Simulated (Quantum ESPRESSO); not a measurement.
# Fe4N: which magnetic order is lowest

Wanted: the moments of Fe4N and the energy of each order that was tried.

Method: PBE; plane waves with GBRV 1.5 PBE potentials, no spin-orbit coupling, in Quantum ESPRESSO 7.5.

## (1) Starting point

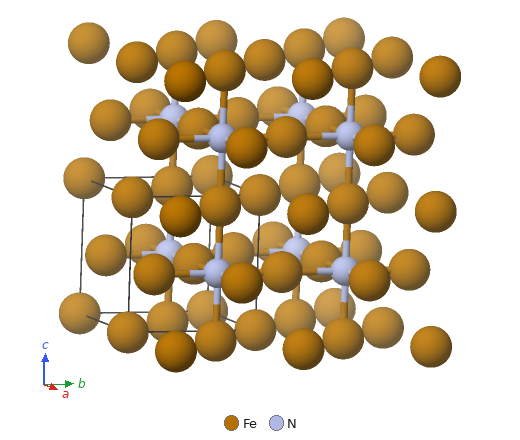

Start, viewed slightly off an axis; iron orange, nitrogen light blue. 2×2×2 cells are drawn. Some periodic images of atoms are drawn too.

The cell comes from Materials Project 2023-11-01, a database of computed structures, and need not be the stable phase.

The settings of this session are cheaper than careful work needs (see the inputs), so it shows what such settings give, not the properties of the crystal.

## (2) Run 1 (ferro ++++)

The signs are those of the starting moments on the seeded atoms, the atoms that are given a moment.

File pw.in:

```
&CONTROL
  calculation = 'scf'
  prefix = 'pwscf'
  outdir = './tmp'
  pseudo_dir = './pseudo'
  disk_io = 'nowf'
  tprnfor = .true.
  tstress = .true.
/
&SYSTEM
  ibrav = 0
  celldm(1) = 8
  nat = 5
  ntyp = 2
  ecutwfc = 40
  nbnd = 51
  occupations = 'smearing'
  smearing = 'mp'
  degauss = 0.00999582
  nspin = 2
  starting_magnetization(1) = 0.175
  starting_magnetization(2) = 0
/
&ELECTRONS
  conv_thr = 1d-08
  electron_maxstep = 150
  mixing_beta = 0.3
/
ATOMIC_SPECIES
Fe     55.8450 fe_pbe_v1.5.uspp.F.UPF
N      14.0070 n_pbe_v1.2.uspp.F.UPF
CELL_PARAMETERS alat
   0.8677794801790    0.0000000000000    0.0000000000000
   0.0000000000000    0.8677794801790    0.0000000000000
   0.0000000000000    0.0000000000000    0.8677794801790
ATOMIC_POSITIONS crystal
Fe      0.0000000000    0.5000000000    0.5000000000
Fe      0.5000000000    0.5000000000    0.0000000000
Fe      0.5000000000    0.0000000000    0.5000000000
Fe      0.0000000000    0.0000000000    0.0000000000
N       0.5000000000    0.5000000000    0.5000000000
K_POINTS automatic
6 6 6 0 0 0
```

Started as:

```console
$ OMP_NUM_THREADS=1 mpirun -n 2 pw.x -nk 2 -in pw.in > pw.out
```

What it wrote:

```text
Program PWSCF v.7.5 starts

     Message from routine setup:
     using ibrav=0 with symmetry is DISCOURAGED, use correct ibrav instead

     K-points division:     npool     =       2
     Subspace diagonalization in iterative solution of the eigenvalue problem:

     G-vector sticks info
     --------------------
     sticks:   dense  smooth     PW     G-vecs:    dense   smooth      PW
     Sum         609     609    193                11459    11459    2007

     Using Slab Decomposition

     bravais-lattice index     =            0
     lattice parameter (alat)  =       8.0000  a.u.
     unit-cell volume          =     334.5785 (a.u.)^3
     number of atoms/cell      =            5
     number of atomic types    =            2
     number of electrons       =        69.00
     number of Kohn-Sham states=           51
     kinetic-energy cutoff     =      40.0000  Ry
     charge density cutoff     =     160.0000  Ry
     scf convergence threshold =      1.0E-08
     mixing beta               =       0.3000
     number of iterations used =            8  plain     mixing
     Exchange-correlation= SLA  PW   PBE  PBE
                           (   1   4   3   4   0   0   0)

     celldm(1)=   8.000000  celldm(2)=   0.000000  celldm(3)=   0.000000
     celldm(4)=   0.000000  celldm(5)=   0.000000  celldm(6)=   0.000000

     crystal axes: (cart. coord. in units of alat)
               a(1) = (   0.867779   0.000000   0.000000 )
               a(2) = (   0.000000   0.867779   0.000000 )
               a(3) = (   0.000000   0.000000   0.867779 )

     reciprocal axes: (cart. coord. in units 2 pi/alat)
               b(1) = (  1.152366  0.000000  0.000000 )
               b(2) = (  0.000000  1.152366  0.000000 )
               b(3) = (  0.000000  0.000000  1.152366 )

     PseudoPot. # 1 for Fe read from file:
     fe_pbe_v1.5.uspp.F.UPF
     Pseudo is Ultrasoft + core correction, Zval = 16.0
     Generated by new atomic code, or converted to UPF format
     Using radial grid of  861 points,  6 beta functions with:
                l(1) =   0
                l(2) =   0
                l(3) =   1
                l(4) =   1
                l(5) =   2
                l(6) =   2
     Q(r) pseudized with  8 coefficients,  rinner =    1.000   1.000   1.000
                                                       1.000   1.000

     PseudoPot. # 2 for N  read from file:
     n_pbe_v1.2.uspp.F.UPF
     Pseudo is Ultrasoft + core correction, Zval =  5.0
     Generated by new atomic code, or converted to UPF format
     Using radial grid of  729 points,  4 beta functions with:
                l(1) =   0
                l(2) =   0
                l(3) =   1
                l(4) =   1
     Q(r) pseudized with  8 coefficients,  rinner =    0.900   0.900   0.900

     atomic species   valence    mass     pseudopotential
     Fe               16.00    55.84500     Fe( 1.00)
     N                 5.00    14.00700     N ( 1.00)

     Starting magnetic structure
     atomic species   magnetization
     Fe              0.175
     N               0.000

     48 Sym. Ops., with inversion, found

   Cartesian axes

     site n.     atom                  positions (alat units)
         1        Fe     tau(   1) = (   0.0000000   0.4338897   0.4338897  )
         2        Fe     tau(   2) = (   0.4338897   0.4338897   0.0000000  )
         3        Fe     tau(   3) = (   0.4338897   0.0000000   0.4338897  )
         4        Fe     tau(   4) = (   0.0000000   0.0000000   0.0000000  )
         5        N      tau(   5) = (   0.4338897   0.4338897   0.4338897  )

     number of k points=    20  Methfessel-Paxton smearing, width (Ry)=  0.0100
                       cart. coord. in units 2pi/alat
        k(    1) = (   0.0000000   0.0000000   0.0000000), wk =   0.0046296
        k(    2) = (   0.0000000   0.0000000   0.1920611), wk =   0.0277778
        k(    3) = (   0.0000000   0.0000000   0.3841222), wk =   0.0277778
        k(    4) = (   0.0000000   0.0000000  -0.5761832), wk =   0.0138889
        k(    5) = (   0.0000000   0.1920611   0.1920611), wk =   0.0555556
        [... 15 further k-points ...]

     Dense  grid:    11459 G-vectors     FFT dimensions: (  27,  27,  27)

     Check: negative core charge=   -0.000079
     Generating pointlists ...
     new r_m :   0.1790 (alat units)  1.4318 (a.u.) for type    1
     new r_m :   0.1790 (alat units)  1.4318 (a.u.) for type    2

     Initial potential from superposition of free atoms

     starting charge      65.0000, renormalised to      69.0000
     Starting wfcs are   56 randomized atomic wfcs

     Self-consistent Calculation

     iteration #  1     ecut=    40.00 Ry     beta= 0.30
     Davidson diagonalization with overlap
     ethr =  1.00E-02,  avg # of iterations =  3.5

     total energy              =   -1019.37043047 Ry
     estimated scf accuracy    <       8.92824991 Ry

     total magnetization       =     6.53 Bohr mag/cell
     absolute magnetization    =     6.69 Bohr mag/cell

     iteration #  2     ecut=    40.00 Ry     beta= 0.30
     Davidson diagonalization with overlap
     ethr =  1.00E-02,  avg # of iterations =  2.0

     total energy              =   -1018.13662269 Ry
     estimated scf accuracy    <      27.09739774 Ry

     total magnetization       =     2.41 Bohr mag/cell
     absolute magnetization    =     2.60 Bohr mag/cell

     iteration #  3     ecut=    40.00 Ry     beta= 0.30
     Davidson diagonalization with overlap
     ethr =  1.00E-02,  avg # of iterations =  2.0

     total energy              =   -1021.26568492 Ry
     estimated scf accuracy    <      12.88808270 Ry

     total magnetization       =     6.61 Bohr mag/cell
     absolute magnetization    =     7.08 Bohr mag/cell

     [... further iterations left out ...]

     iteration #136     ecut=    40.00 Ry     beta= 0.30
     Davidson diagonalization with overlap
     ethr =  1.66E-10,  avg # of iterations =  2.9

     total energy              =   -1021.52494400 Ry
     estimated scf accuracy    <       0.00000069 Ry

     total magnetization       =     7.59 Bohr mag/cell
     absolute magnetization    =     7.98 Bohr mag/cell

     iteration #137     ecut=    40.00 Ry     beta= 0.30
     Davidson diagonalization with overlap
     ethr =  1.66E-10,  avg # of iterations =  2.2

     total energy              =   -1021.52494462 Ry
     estimated scf accuracy    <       0.00000032 Ry

     total magnetization       =     7.58 Bohr mag/cell
     absolute magnetization    =     7.98 Bohr mag/cell

     iteration #138     ecut=    40.00 Ry     beta= 0.30
     Davidson diagonalization with overlap
     ethr =  1.66E-10,  avg # of iterations =  1.9

     total energy              =   -1021.52494416 Ry
     estimated scf accuracy    <       0.00000016 Ry

     total magnetization       =     7.58 Bohr mag/cell
     absolute magnetization    =     7.98 Bohr mag/cell

     iteration #139     ecut=    40.00 Ry     beta= 0.30
     Davidson diagonalization with overlap
     ethr =  1.66E-10,  avg # of iterations =  2.5

     Magnetic moment per site  (integrated on atomic sphere of radius R)
     atom   1 (R=0.179)  charge= 12.8333  magn=  1.4538
     atom   2 (R=0.179)  charge= 12.8333  magn=  1.4538
     atom   3 (R=0.179)  charge= 12.8333  magn=  1.4538
     atom   4 (R=0.179)  charge= 12.7620  magn=  2.6919
     atom   5 (R=0.179)  charge=  4.0843  magn= -0.0187

     End of self-consistent calculation

     [... lines left out ...]
     the Fermi energy is    18.6886 ev

!    total energy              =   -1021.52494488 Ry
     estimated scf accuracy    <          3.7E-09 Ry
     smearing contrib. (-TS)   =      -0.00003587 Ry
     internal energy E=F+TS    =   -1021.52490901 Ry

     The total energy is F=E-TS. E is the sum of the following terms:
     one-electron contribution =    -461.87830727 Ry
     hartree contribution      =     274.50640996 Ry
     xc contribution           =    -122.53955234 Ry
     ewald contribution        =    -711.61345936 Ry

     total magnetization       =     7.57 Bohr mag/cell
     absolute magnetization    =     7.97 Bohr mag/cell

     convergence has been achieved in 139 iterations

     Forces acting on atoms (cartesian axes, Ry/au):

     atom    1 type  1   force =     0.00000000    0.00000000    0.00000000
     atom    2 type  1   force =     0.00000000    0.00000000    0.00000000
     atom    3 type  1   force =     0.00000000    0.00000000    0.00000000
     atom    4 type  1   force =     0.00000000    0.00000000    0.00000000
     atom    5 type  2   force =     0.00000000    0.00000000    0.00000000

     Total force =     0.000000     Total SCF correction =     0.000000

     Computing stress (Cartesian axis) and pressure

          total   stress  (Ry/bohr**3)                   (kbar)     P=      133.89
   0.00091016   0.00000000   0.00000000          133.89        0.00        0.00
   0.00000000   0.00091016   0.00000000            0.00      133.89        0.00
   0.00000000   0.00000000   0.00091016            0.00        0.00      133.89

=------------------------------------------------------------------------------=
   JOB DONE.
=------------------------------------------------------------------------------=
```

The job ended after 6.4 min (2 MPI ranks of Arm Neoverse V1, shared host; peak memory 0.19 GiB; 13 min of CPU time).

Spin moment in the atom's sphere by atom:

| atom | spin moment in the atom's sphere (μB) |
| --- | --- |
| Fe1 | 1.45 |
| Fe2 | 1.45 |
| Fe3 | 1.45 |
| Fe4 | 2.69 |
| N5 | -0.02 |

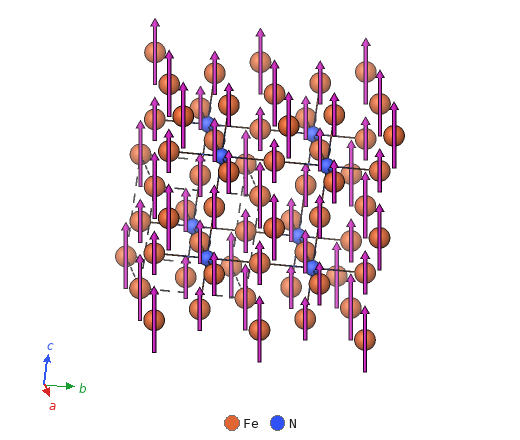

Spin moment in the atom's sphere as arrows, the longest 2.69 μB. Up and down stand for the sign. Arrows give size and sign along the axis of quantisation, drawn up and down the page. 2×2×2 cells are drawn. Some periodic images of atoms are drawn too.

Read from the output:

| Property | Result |
| --- | --- |
| smearing term TS | 4.88e-4 eV |
| pressure | 13.39 GPa |
| magnetization | 7.573 μB |
| absolute magnetization | 7.968 μB |
| final state | ferromagnetic |

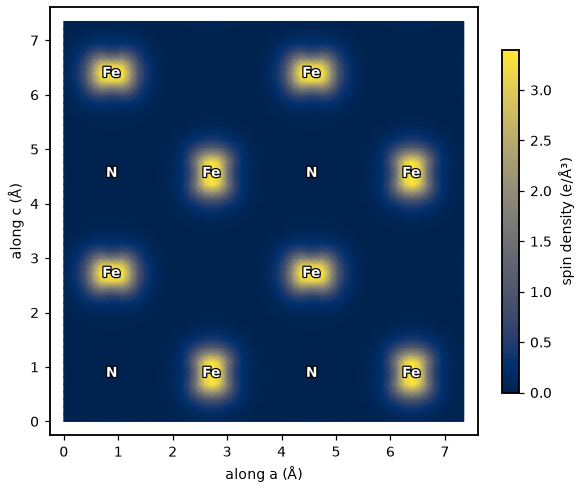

Spin density in the ac plane at fractional y = 0.500, with atoms of Fe and N within 0.2 Å of it. The map starts off the cell's origin, so that atoms lie inside it.

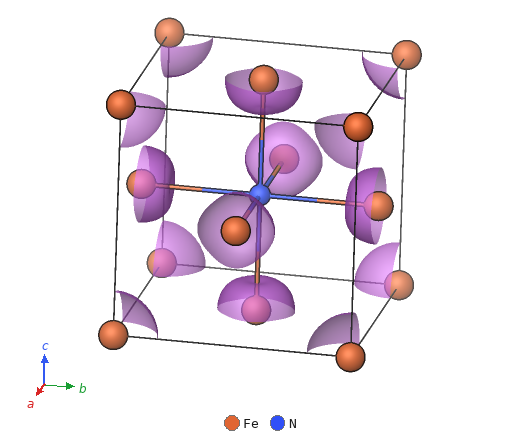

Surface of spin density = 0.53 e/Å³, which holds about 70 % of the integral of its size.

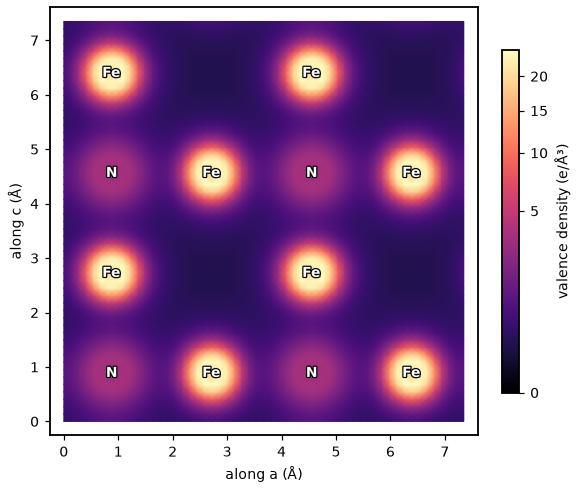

Valence density in the ac plane at fractional y = 0.500, with atoms of Fe and N within 0.2 Å of it. It is the smooth field of the valence electrons, not physical close to the nuclei. The map starts off the cell's origin, so that atoms lie inside it. The colour scale is stretched toward low values.

(Part 1 of 2 ends here.)

[Logs and program files are shortened in this print: banners, set-up blocks, solver, clock and traceback lines can be left out without a mark of their own.]

[Logs are printed without paths, hosts, clocks, repeated set-up lines and the standing remarks that a program may print on its own settings, such as how far it seeks lower states.]

[Hosts, paths, dates, database ids (printed as entryN), source tags and the programs' standing remarks are cut or masked in the printed files.]

[Where a cell is said to come from a database of computed structures, the database is the Materials Project.]
